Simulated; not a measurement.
**Run report: SbS, single-point calculation**

The run: single-point calculation of SbS (4 atoms in the cell). Method and program: DFT PBE, scalar-relativistic, plane waves, PAW, no spin polarisation.

The structure derives from a Materials Project entry. Figures and captions count atoms from 1; the log counts them from 0 in places.

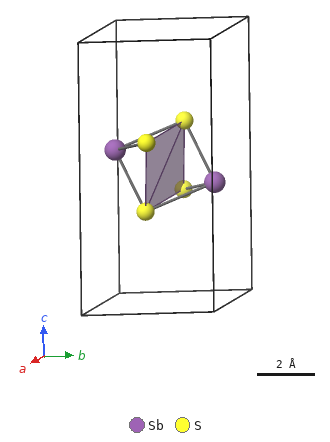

Fig. 1: The input geometry (polyhedral view of the cell of the calculation, with the vacuum cut short, seen slightly off an axis; polyhedra are completed across the faces of the cell).

**Input**
```yaml
crystal:
  lattice:
    - [3.86944, 0.0, 0.0]
    - [0.05082, 5.007633, 0.0]
    - [0.372685, 1.096106, 10.297575]
  atoms:
    - { symbol: Sb, position: [0.269068, 0.807634, 0.421306] }
    - { symbol: Sb, position: [0.730932, 0.192366, 0.578694] }
    - { symbol: S, position: [0.76149, 0.424509, 0.361656] }
    - { symbol: S, position: [0.23851, 0.575491, 0.638344] }
basis:
  ecutwfc: 420
  fft_grid_basis: typed
kpoints:
  mp_grid: { grid: [8, 6, 4] }
hamiltonian:
  xc: pbe
  pseudopotentials: { kind: paw }
scf:
  occupations: { method: gaussian, width: 0.05 }
  n_extra_bands: 6
output:
  forces: true
  stress: false
  eigenvalues: true
  bader: false
  write_density: false
  volumetric_format: npy
  band_densities:
    - { e_range: [-0.25, 0.25] }
    - { e_range: [-1.2, 0.0] }
    - { e_range: [0.0, 1.2] }
    - { e_range: [-5.82, -3.87] }
    - { e_range: [-3.87, -1.93] }
    - { e_range: [-10.71, -7.78] }
    - { e_range: [-14.54, -12.73] }
  dos:
    e_range: [-30, 8]
    de: 0.02
    method: { smearing: { sigma: 0.03, scheme: gaussian } }
    projected: { site_lists: { S: [S], Sb: [Sb] } }
checkpoint:
  read: start.run
  write: ck
  compress: false
  write_wavefunctions: false
  write_every: 100000
```

Launch command:
```bash
dft run input.yaml --threads 1 --pin off --max-ram 2560MiB --backend cpu --events-out ev --progress --plain --runs-dir out
```

**What the program printed**
```
scf.n_extra_bands = 6 over 21 filled bands (N_el = 42.0): the run solves 27 bands
Engine: dft, aarch64-unknown-linux-gnu
Pseudopotentials: kind: paw
Pseudopotential: Sb, paw, valence charge 15, recommended cutoff 420 eV (normal), Sb.paw
Pseudopotential: S, paw, valence charge 6, recommended cutoff 420 eV (normal), S.paw
Functional definition: PBE
  parameter kappa = 0.804
  parameter beta = 0.06672455060314922
  exchange = pbe_x(kappa = kappa, mu = beta*pi^2/3)
  correlation = pbe_c(beta = beta)
Crystal: 4 atoms, lattice volume = 199.533 Å³
Basis set: ecut = 420 eV, 3927 PW (Γ), exchange–correlation on 54×72×144 points (8 copies of the dense FFT grid, shifted against one another)
Bands: 27, of which v1, the nominal top of the filled ones, is band 21 counted from 1 (20 counted from 0)
Symmetry: 2 space group operations
Space group: P-1 (ITA 2), of the structure as read, at distance tolerance 5.8e-5 Å
k-points: 100 of 192
Non-local potential: Sb, projectors of the file, l = 0: 2, l = 1: 2, l = 2: 2, l = 3: 2
Non-local potential: S, projectors of the file, l = 0: 2, l = 1: 2, l = 2: 2
PAW form: soft (Blöchl's): semilocal exchange-correlation on the pseudo side does not see the compensation charge
PAW one-centre angular grid: Sb, 590 points (default); XC on 64 Gauss nodes
PAW one-centre angular grid: S, 110 points (default); XC on 64 Gauss nodes
Initial density: read from a saved state, or passed on in memory by an earlier SCF of this step, an earlier step, the calling program or the single point that the run made first
Stability of the state it starts from, as read at its close in the unpolarized treatment: not read negative (Ritz values of 1 − χ₀K, real part plus size of imaginary part, from 0.98 to 1.4, by its mixing steps under the symmetry group of the SCF that read it)
Initial wavefunctions: pseudopotential atomic-orbital guess
Functional: x = pbe(κ = 0.804, μ = 0.2195149727645171), c = pbe(β = 0.06672455060314922)
iter 1 solved again at ethr=6.81e-7 eV; its pass at ethr=3.10e-3 eV (dr2=2.86e-4 eV) is discarded
SCF iter   1: F=—  HF=-14773.299585 eV  |F-HF|=—  |Δ(HF+E_count)|=         —  Δρ=3.56e-6  dr2=4.37e-8  ethr=6.81e-7  ⟨swp⟩=3.2  Hψ=20453  notcnv=0
eigensolver tolerance schedule: the retry pair's looser diagonalisation over-reported the residual by 6540.06 of it (diagonalisation noise at an unbounded share of the residual, at the tolerance the schedule requests for it); recorded, not acted on — ethr = c·dr2/N_el stays at c = 1.0e-1
preconditioner: auto → LDOS  [metal: Δε(μ)=0.036 eV  Ē_g=8.664 eV  σ=0.050 eV  W_gap=0.37  n_scr=32 (ndim 8)  ℏωp=12.3 eV  f_vac=0.439  D(μ)=1.20/eV (n_scr^D=2)  β→1.0]
SCF iter   2: F=—  HF=-14773.299584 eV  |F-HF|=—  |Δ(HF+E_count)|=   1.04e-6  Δρ=4.30e-6  dr2=8.06e-8  ethr=1.04e-10  ⟨swp⟩=9.8  Hψ=14552  notcnv=0
SCF iter   3: F=-14773.299584 eV  HF=-14773.299584 eV  |F-HF|=9.64e-10  |Δ(HF+E_count)|=   2.30e-8  Δρ=9.27e-7  dr2=1.69e-9  ethr=1.04e-10  ⟨swp⟩=2.9  Hψ=9522  notcnv=0
SCF 1 converged in 3 iterations: F = -14773.299584 eV  dr2 = 1.69e-9
  greatest PAW one-centre occupation: 0.996 electrons in one spin orbital (limit 2), on the Sb atom at site 1 (counted from 0), in its partial waves of l = 2
SCF converged after 3 iterations
Free energy (F): -14773.299584 eV
Harris-Foulkes:  -14773.299584 eV  (|F-HF|=9.64e-10)
Internal energy: -14773.298084 eV  (E = F + TS)
E sigma→0 (E₀):  -14773.298834 eV
Entropy (-TS):   -0.001500 eV (-0.375 meV/atom)
Fermi energy:    2.157971 eV
--- Per-component energies (eV) ---
  E_band       = -632.481122
  E_kinetic    = 622.654253
  E_local      = -8774.876958  (includes V_loc(G=0)·N_el)
  E_nonlocal   = 781.120606
  E_hartree    = 4049.267087
  E_xc         = -468.975914
  E_vxc        = -364.241464  (∫ρ·V_xc dr)
  E_paw        = -10349.553099  (= ΣΔE_a)
  E_vpaw       = -995.673117  (= ΣTr[D̂ρ^β])
  E_aug_tail   = 0.000000  (compensation charges beyond the density's cutoff)
  E_ewald      = -632.934058
  E_smearing   = -0.001500  (= −TS)
  E_closure    = 0.000000  (closes the sum)
  Σ components = -14773.299584   (vs F -14773.299584, Δ=0.00e0)
--- Forces (eV/Å), atoms counted from 1 ---
  atom   1  Sb    -0.10447599     0.05027713     0.02918281
  atom   2  Sb     0.10447599    -0.05027713    -0.02918281
  atom   3  S      0.05074316     0.04848146     0.10413636
  atom   4  S     -0.05074316    -0.04848146    -0.10413636
  max |Σ_I F_I| component: 0.00e0 eV/Å
--- Band table (eV; the first three rows and the last of 100) ---
  k-point 0: bands = ["-27.4194", "-27.4186", "-27.4136", "-27.3965", "-27.3897", "-27.3877", "-27.3793", "-27.3675", "-27.3664", "-27.3524", "-12.3544", "-10.6126", "-6.8363", "-6.4576", "-2.5258", "-2.2320", "-1.2965", "-0.9976", "-0.1694", "0.3388", "3.1253", "3.8783", "4.2782", "4.3432", "4.6846", "5.6574", "5.9487"]
  k-point 1: bands = ["-27.4194", "-27.4186", "-27.4136", "-27.3965", "-27.3897", "-27.3877", "-27.3793", "-27.3675", "-27.3664", "-27.3524", "-12.3544", "-10.6126", "-6.8364", "-6.4576", "-2.5257", "-2.2304", "-1.2965", "-0.9976", "-0.1722", "0.3387", "3.1322", "3.8078", "4.2790", "4.3433", "4.6847", "5.7459", "5.9514"]
  k-point 2: bands = ["-27.4194", "-27.4186", "-27.4136", "-27.3965", "-27.3897", "-27.3877", "-27.3793", "-27.3675", "-27.3664", "-27.3524", "-12.3544", "-10.6126", "-6.8364", "-6.4575", "-2.5255", "-2.2288", "-1.2964", "-0.9977", "-0.1750", "0.3386", "3.1401", "3.7439", "4.2795", "4.3434", "4.6848", "5.7856", "5.9519"]
  k-point 99: bands = ["-27.4130", "-27.4076", "-27.4007", "-27.4007", "-27.3919", "-27.3901", "-27.3790", "-27.3737", "-27.3616", "-27.3593", "-11.0627", "-10.9333", "-6.8107", "-6.5472", "-3.6421", "-3.6018", "-1.4644", "-1.2705", "-0.8142", "-0.7523", "3.0967", "3.2972", "4.4693", "4.5181", "5.3810", "5.4764", "7.4668"]
--- Band densities, each state counted as filled ---
  window                                       electrons  max residual (eV)  cut levels
  e_range: [-0.25, 0.25]                        0.208333             6.2e-5           0
  e_range: [-1.2, 0]                            1.416667             2.3e-6           0
  e_range: [0, 1.2]                             1.833333             1.1e-4           0
  e_range: [-5.82, -3.87]                       4.125000             2.4e-6           0
  e_range: [-3.87, -1.93]                       7.208333             2.4e-6           0
  e_range: [-10.71, -7.78]                      4.000000             2.3e-6           0
  e_range: [-14.54, -12.73]                     4.000000             9.1e-7           0
```

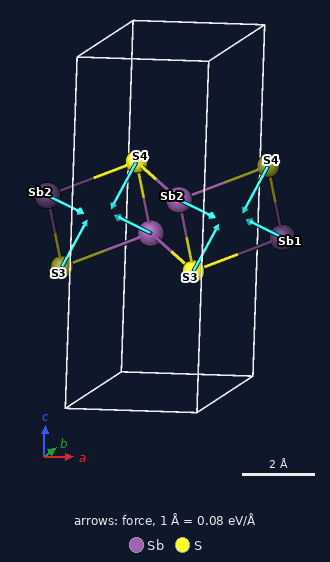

Fig. 2: Forces on the atoms as teal arrows (ball-and-stick view of the cell of the calculation, with the vacuum cut short, seen slightly off an axis; neighbours outside the cell are drawn fainter; atoms are numbered from 1 in the order of the input). The largest act on S3, S4 (0.13 eV/Å); Sb1, Sb2 (0.12 eV/Å). The geometry is not a stationary point of this energy.

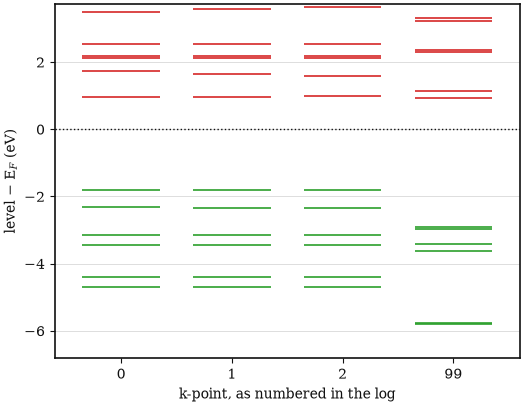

Fig. 3: Kohn–Sham levels near the Fermi level (dotted) at the few k-points that the log prints; levels within 0.02 eV of each other stand side by side. The system is metallic on the full mesh.

**Key numbers**

| quantity | value |
| --- | --- |
| outcome | converged |
| space group (tolerance 0.01 Å) | P-1 (2) |
| electrons treated | 42 |
| free energy | −14773.2996 eV |
| Fermi energy | 2.158 eV |
| gap on the k-point mesh | none (metallic) |
| largest force (length of the vector) | 0.126 eV/Å |
| hardware | 1 thread of Arm Neoverse N1, 98 GiB of memory available, shared host |
| wall time | 67 s |
| peak memory | 0.64 GiB |
